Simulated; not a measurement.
# Preparing SnO2 (P4_2/mnm) as a host crystal

Aim: the runs on the perfect crystal SnO2 (P4_2/mnm) that a defect calculation needs first.

Method: plane-wave PAW DFT, r2SCAN; single point of the host's primitive cell on a dense mesh; PAW set soft_1, in the first sound run; inputs show where later runs differ.

## 1. The structure

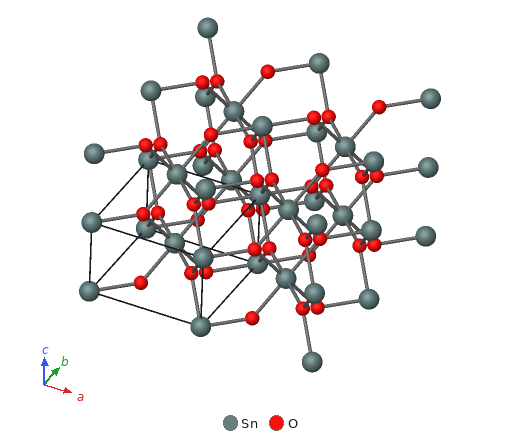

Start, viewed from a free direction; tin teal, oxygen red. 2×2×2 cells are drawn. Some periodic images of atoms are drawn too.

## 2. Primitive cell on a dense mesh

A dense mesh gives the host's converged energy, against which the supercell's sampling is tested.

Input file dense/input.yaml:

```yaml
crystal:
  lattice:
    - [4.6150189905, 0.0, 0.0]
    - [0.0, 4.6150189905, 0.0]
    - [0.0, 0.0, 3.1046610209]
  atoms:
    - { symbol: Sn, position: [0.5, 0.5, 0.5] }
    - { symbol: Sn, position: [0.0, 0.0, 0.0] }
    - { symbol: O, position: [0.1940572332, 0.8059427668, 0.5] }
    - { symbol: O, position: [0.8059427668, 0.1940572332, 0.5] }
    - { symbol: O, position: [0.3059427668, 0.3059427668, 0.0] }
    - { symbol: O, position: [0.6940572332, 0.6940572332, 0.0] }
basis:
  ecutwfc: 500
  xc_grid: 2
hamiltonian:
  xc: r2scan
  pseudopotentials: { kind: paw, paw: { folder: soft_1 } }
kpoints:
  mp_grid: { grid: [6, 6, 9] }
scf:
  occupations: { method: fermi_dirac, width: 0.01 }
  max_iter: 80
```

Command:

```console
$ dft run input.yaml --threads 4 --pin off --max-ram 15073MiB --backend cpu --events-out ev --progress --plain --runs-dir out
```

Numbers of over 12 decimals in the logs are rounded to 6 here.

Output:

```text
Engine: dft, aarch64-unknown-linux-gnu
Pseudopotentials: kind: paw
Pseudopotential: Sn, paw, valence charge 14, recommended cutoff 500 eV (meta_gga), soft_1/Sn.paw
Pseudopotential: O, paw, valence charge 6, recommended cutoff 500 eV (meta_gga), soft_1/O.paw
Functional definition: r2SCAN
  parameter k0 = 0.174
  parameter k1 = 0.065
  parameter a1 = 4.9479
  exchange = r2scan_x(k0 = k0, k1 = k1, a1 = a1)
  correlation = r2scan_c
Crystal: 6 atoms, lattice volume = 66.124 Å³
Basis set: ecut = 500 eV, 1679 PW (Γ), exchange–correlation on 72×72×48 points (8 copies of the dense FFT grid, shifted against one another)
Bands: 32, of which v1, the nominal top of the filled ones, is band 26 counted from 1 (25 counted from 0)
Symmetry: 16 space group operations
Space group: P42/mnm (ITA 136), of the structure as read, at distance tolerance 4.0e-5 Å
k-points: 50 of 324
Non-local potential: Sn, projectors of the file, l = 0: 2, l = 1: 2, l = 2: 2, l = 3: 1
Non-local potential: O, projectors of the file, l = 0: 2, l = 1: 2, l = 2: 1
PAW form: soft (Blöchl's): semilocal exchange-correlation on the pseudo side does not see the compensation charge
PAW frozen core: Sn, regenerated for the run's functional (the file was generated under x = pbe(κ = 0.804, μ = 0.219515), c = pbe(β = 0.066725))
PAW frozen core: O, regenerated for the run's functional (the file was generated under x = pbe(κ = 0.804, μ = 0.219515), c = pbe(β = 0.066725))
PAW one-centre angular grid: Sn, 590 points (default); XC on 160 Gauss nodes
PAW one-centre angular grid: O, 302 points (default); XC on 160 Gauss nodes
Initial density: superposition of atomic densities (chi_scale 0.1, normalization cell, long waves kept (reshape's long-wave potential 0.00 eV rms))
Initial wavefunctions: pseudopotential atomic-orbital guess
Functional: x = r2scan, c = r2scan; τ floored in thin density (d = 2e-4 eV/Å³)
SCF iter   1: F=—  HF=-14352.547817 eV  |F-HF|=—  |Δ(HF+E_count)|=         —  Δρ=9.58e-2  dr2=4.89e0  dr2_τ=6.80e-1  ethr=3.10e-3  ⟨swp⟩=6.2  Hψ=7087  notcnv=0
preconditioner: auto → Resta (q_TF=auto, 2.621 Å⁻¹)  ε∞=3.2  [insulator: Δε(μ)=3.162 eV  Ē_g=22.115 eV  σ=0.010 eV  W_gap=1.00  n_scr=18 (ndim 8)  ℏωp=32.9 eV  f_vac=0.000  D(μ)=0.00/eV (n_scr^D=0)  ε∞_Penn≈3.2]
SCF iter   2: F=—  HF=-14351.978426 eV  |F-HF|=—  |Δ(HF+E_count)|=   5.69e-1  Δρ=4.36e-2  dr2=7.16e-1  dr2_τ=7.47e-2  ethr=3.10e-3  ⟨swp⟩=2.2  Hψ=3134  notcnv=0  defer=87
SCF iter   3: F=—  HF=-14352.112836 eV  |F-HF|=—  |Δ(HF+E_count)|=   1.34e-1  Δρ=1.49e-2  dr2=1.04e-1  dr2_τ=7.67e-3  ethr=1.38e-3  ⟨swp⟩=3.2  Hψ=3039  notcnv=0  defer=37
automatic band count: iteration 3 solves 31 bands in place of 32: the levels show a gap, and the empty bands left out lie too high to hold charge; the band table lists the bands solved (type scf.n_extra_bands for more)
SCF iter   4: F=—  HF=-14352.122610 eV  |F-HF|=—  |Δ(HF+E_count)|=   9.77e-3  Δρ=2.69e-3  dr2=2.47e-3  dr2_τ=4.12e-4  ethr=2.00e-4  ⟨swp⟩=2.6  Hψ=2545  notcnv=0  defer=37
SCF iter   5: F=—  HF=-14352.123570 eV  |F-HF|=—  |Δ(HF+E_count)|=   9.61e-4  Δρ=6.47e-4  dr2=1.59e-4  dr2_τ=1.61e-5  ethr=4.74e-6  ⟨swp⟩=2.1  Hψ=2332  notcnv=0  defer=37
SCF iter   6: F=—  HF=-14352.123653 eV  |F-HF|=—  |Δ(HF+E_count)|=   8.26e-5  Δρ=1.30e-4  dr2=7.58e-6  dr2_τ=8.60e-7  ethr=3.05e-7  ⟨swp⟩=2.0  Hψ=2407  notcnv=0  defer=37
SCF iter   7: F=—  HF=-14352.123653 eV  |F-HF|=—  |Δ(HF+E_count)|=   4.60e-7  Δρ=9.28e-6  dr2=4.93e-8  dr2_τ=3.61e-9  ethr=1.92e-10  ⟨swp⟩=2.7  Hψ=5323  notcnv=0
SCF iter   8: F=-14352.123653 eV  HF=-14352.123653 eV  |F-HF|=6.91e-10  |Δ(HF+E_count)|=   2.91e-8  Δρ=2.06e-6  dr2=2.73e-9  dr2_τ=1.81e-10  ethr=9.47e-11  ⟨swp⟩=1.0  Hψ=4740  notcnv=0
SCF 1 converged in 8 iterations: F = -14352.123653 eV  dr2 = 2.73e-9
  greatest PAW one-centre occupation: 0.996 electrons in one spin orbital (limit 2), on the Sn atom at site 1 (counted from 0), in its partial waves of l = 2
SCF converged after 8 iterations
Free energy (F): -14352.123653 eV
Harris-Foulkes:  -14352.123653 eV  (|F-HF|=6.91e-10)
Internal energy: -14352.123653 eV  (E = F + TS)
E sigma→0 (E₀):  -14352.123653 eV
Fermi energy:    11.818046 eV
--- Per-component energies (eV) ---
  E_band       = -88.697048
  E_kinetic    = 1034.815981
  E_local      = -3013.650219  (includes V_loc(G=0)·N_el)
  E_nonlocal   = 501.118212
  E_hartree    = 1399.903579
  E_xc         = -516.361792
  E_vxc        = -580.407575  (∫ρ·V_xc dr)
  E_paw        = -9463.458614  (= ΣΔE_a)
  E_vpaw       = -866.411881  (= ΣTr[D̂ρ^β])
  E_aug_tail   = 0.001482  (compensation charges beyond the density's cutoff)
  E_vtau       = 36.030291  (kinetic-family band-sum trace: ∫τ·v_τ [+ j·A + Jᵃ·Aᵃ] dr)
  E_ewald      = -4295.835161
  E_core_change = 1.342878  (= ΣΔE_core)
  E_smearing   = -0.000000  (= −TS)
  E_closure    = -0.000000  (closes the sum)
  Σ components = -14352.123653   (vs F -14352.123653, Δ=0.00e0)
```

Run time: 3 s. Hardware: 4 threads of Arm Neoverse V2, shared host; peak memory 0.42 GiB; 11 s of CPU time.

## 3. Self-consistent run

This step: plane-wave PAW DFT, r2SCAN; single point of the defect-free supercell, a test of its k-points; PAW set soft_1.

System of this step: SnO2 (P4_2/mnm). The cell holds 72 atoms: 24 Sn and 48 O. Its edges and angles: a = 9.230 Å, b = 9.230 Å, c = 9.314 Å, α = 90.0°, β = 90.0°, γ = 90.0°.

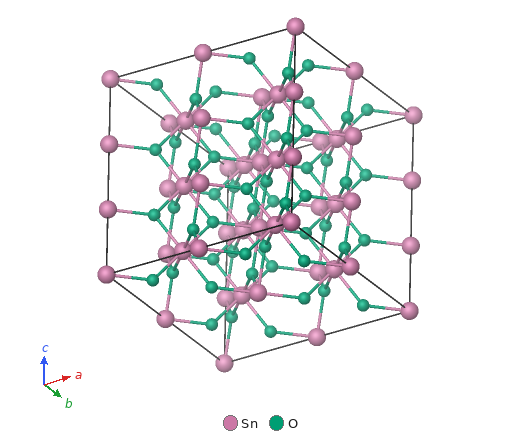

The cell of this step (tin pink, oxygen teal). Some periodic images of atoms are drawn too.

Input file pristine.sampling/input.yaml:

```yaml
crystal:
  lattice:
    - [9.2300379809, 0.0, 0.0]
    - [0.0, 9.2300379809, 0.0]
    - [0.0, 0.0, 9.3139830627]
  atoms:
    - { symbol: Sn, position: [0.25, 0.25, 0.1666666667] }
    - { symbol: Sn, position: [0.0, 0.0, 0.0] }
    - { symbol: O, position: [0.0970286166, 0.4029713834, 0.1666666667] }
    - { symbol: O, position: [0.4029713834, 0.0970286166, 0.1666666667] }
    - { symbol: O, position: [0.1529713834, 0.1529713834, 0.0] }
    - { symbol: O, position: [0.3470286166, 0.3470286166, 0.0] }
    - { symbol: Sn, position: [0.25, 0.25, 0.5] }
    - { symbol: Sn, position: [0.0, 0.0, 0.3333333333] }
    - { symbol: O, position: [0.0970286166, 0.4029713834, 0.5] }
    - { symbol: O, position: [0.4029713834, 0.0970286166, 0.5] }
    - { symbol: O, position: [0.1529713834, 0.1529713834, 0.3333333333] }
    - { symbol: O, position: [0.3470286166, 0.3470286166, 0.3333333333] }
    - { symbol: Sn, position: [0.25, 0.25, 0.8333333333] }
    - { symbol: Sn, position: [0.0, 0.0, 0.6666666667] }
    - { symbol: O, position: [0.0970286166, 0.4029713834, 0.8333333333] }
    - { symbol: O, position: [0.4029713834, 0.0970286166, 0.8333333333] }
    - { symbol: O, position: [0.1529713834, 0.1529713834, 0.6666666667] }
    - { symbol: O, position: [0.3470286166, 0.3470286166, 0.6666666667] }
    - { symbol: Sn, position: [0.25, 0.75, 0.1666666667] }
    - { symbol: Sn, position: [0.0, 0.5, 0.0] }
    - { symbol: O, position: [0.0970286166, 0.9029713834, 0.1666666667] }
    - { symbol: O, position: [0.4029713834, 0.5970286166, 0.1666666667] }
    - { symbol: O, position: [0.1529713834, 0.6529713834, 0.0] }
    - { symbol: O, position: [0.3470286166, 0.8470286166, 0.0] }
    - { symbol: Sn, position: [0.25, 0.75, 0.5] }
    - { symbol: Sn, position: [0.0, 0.5, 0.3333333333] }
    - { symbol: O, position: [0.0970286166, 0.9029713834, 0.5] }
    - { symbol: O, position: [0.4029713834, 0.5970286166, 0.5] }
    - { symbol: O, position: [0.1529713834, 0.6529713834, 0.3333333333] }
    - { symbol: O, position: [0.3470286166, 0.8470286166, 0.3333333333] }
    - { symbol: Sn, position: [0.25, 0.75, 0.8333333333] }
    - { symbol: Sn, position: [0.0, 0.5, 0.6666666667] }
    - { symbol: O, position: [0.0970286166, 0.9029713834, 0.8333333333] }
    - { symbol: O, position: [0.4029713834, 0.5970286166, 0.8333333333] }
    - { symbol: O, position: [0.1529713834, 0.6529713834, 0.6666666667] }
    - { symbol: O, position: [0.3470286166, 0.8470286166, 0.6666666667] }
    - { symbol: Sn, position: [0.75, 0.25, 0.1666666667] }
    - { symbol: Sn, position: [0.5, 0.0, 0.0] }
    - { symbol: O, position: [0.5970286166, 0.4029713834, 0.1666666667] }
    - { symbol: O, position: [0.9029713834, 0.0970286166, 0.1666666667] }
    - { symbol: O, position: [0.6529713834, 0.1529713834, 0.0] }
    - { symbol: O, position: [0.8470286166, 0.3470286166, 0.0] }
    - { symbol: Sn, position: [0.75, 0.25, 0.5] }
    - { symbol: Sn, position: [0.5, 0.0, 0.3333333333] }
    - { symbol: O, position: [0.5970286166, 0.4029713834, 0.5] }
    - { symbol: O, position: [0.9029713834, 0.0970286166, 0.5] }
    - { symbol: O, position: [0.6529713834, 0.1529713834, 0.3333333333] }
    - { symbol: O, position: [0.8470286166, 0.3470286166, 0.3333333333] }
    - { symbol: Sn, position: [0.75, 0.25, 0.8333333333] }
    - { symbol: Sn, position: [0.5, 0.0, 0.6666666667] }
    - { symbol: O, position: [0.5970286166, 0.4029713834, 0.8333333333] }
    - { symbol: O, position: [0.9029713834, 0.0970286166, 0.8333333333] }
    - { symbol: O, position: [0.6529713834, 0.1529713834, 0.6666666667] }
    - { symbol: O, position: [0.8470286166, 0.3470286166, 0.6666666667] }
    - { symbol: Sn, position: [0.75, 0.75, 0.1666666667] }
    - { symbol: Sn, position: [0.5, 0.5, 0.0] }
    - { symbol: O, position: [0.5970286166, 0.9029713834, 0.1666666667] }
    - { symbol: O, position: [0.9029713834, 0.5970286166, 0.1666666667] }
    - { symbol: O, position: [0.6529713834, 0.6529713834, 0.0] }
    - { symbol: O, position: [0.8470286166, 0.8470286166, 0.0] }
    - { symbol: Sn, position: [0.75, 0.75, 0.5] }
    - { symbol: Sn, position: [0.5, 0.5, 0.3333333333] }
    - { symbol: O, position: [0.5970286166, 0.9029713834, 0.5] }
    - { symbol: O, position: [0.9029713834, 0.5970286166, 0.5] }
    - { symbol: O, position: [0.6529713834, 0.6529713834, 0.3333333333] }
    - { symbol: O, position: [0.8470286166, 0.8470286166, 0.3333333333] }
    - { symbol: Sn, position: [0.75, 0.75, 0.8333333333] }
    - { symbol: Sn, position: [0.5, 0.5, 0.6666666667] }
    - { symbol: O, position: [0.5970286166, 0.9029713834, 0.8333333333] }
    - { symbol: O, position: [0.9029713834, 0.5970286166, 0.8333333333] }
    - { symbol: O, position: [0.6529713834, 0.6529713834, 0.6666666667] }
    - { symbol: O, position: [0.8470286166, 0.8470286166, 0.6666666667] }
basis:
  ecutwfc: 500
  xc_grid: 2
hamiltonian:
  xc: r2scan
  pseudopotentials: { kind: paw, paw: { folder: soft_1 } }
kpoints:
  mp_grid: { grid: [1, 1, 1], shift: [0.25, 0.25, 0.25] }
scf:
  occupations: { method: fermi_dirac, width: 0.01 }
  max_iter: 80
```

Output:

```text
[...]
Crystal: 72 atoms, lattice volume = 793.492 Å³
Basis set: ecut = 500 eV, 20117 PW (Γ), exchange–correlation on 144×144×144 points (8 copies of the dense FFT grid, shifted against one another)
Bands: 384, of which v1, the nominal top of the filled ones, is band 312 counted from 1 (311 counted from 0)
Symmetry: 48 space group operations
k-points: 1
[...]
SCF iter   1: F=—  HF=-172230.581084 eV  |F-HF|=—  |Δ(HF+E_count)|=         —  Δρ=9.58e-2  dr2=5.86e1  dr2_τ=8.15e0  ethr=3.10e-3  ⟨swp⟩=5.0  Hψ=1392  notcnv=0  defer=50
[...]
SCF iter   8: F=-172225.488688 eV  HF=-172225.488688 eV  |F-HF|=1.93e-8  |Δ(HF+E_count)|=   1.40e-6  Δρ=9.38e-6  dr2=4.99e-7  dr2_τ=4.93e-8  ethr=1.27e-10  ⟨swp⟩=4.0  Hψ=918  notcnv=0
SCF 1 converged in 8 iterations: F = -172225.488688 eV  dr2 = 4.99e-7
[...]
SCF converged after 8 iterations
Free energy (F): -172225.488688 eV
[...]
Internal energy: -172225.488688 eV  (E = F + TS)
E sigma→0 (E₀):  -172225.488688 eV
Fermi energy:    12.223228 eV
[...]
```

Wall time 9.9 s (4 threads); peak memory 2.2 GiB.

Numbers from this step:

```yaml
energy_over_dense_mesh: -6.74e-5 eV/atom
```

(Continued in part 2 of 3.)

[Logs are printed without paths, hosts, clocks, repeated set-up lines and the standing remarks that a program may print on its own settings, such as how far it seeks lower states.]

[Hosts, paths, dates, database ids (printed as entryN), source tags and the programs' standing remarks are cut or masked in the printed files.]

[Runs of the host that timed out are not shown.]

[For some hosts the program warned that the k-mesh of the response run may be too coarse for force constants and the static dielectric constant; such warnings are not always shown.]

[The program warned that the k-mesh of a response run behind this text may be too coarse: force constants, and the static dielectric constant and all else formed from them, are not shown converged.]
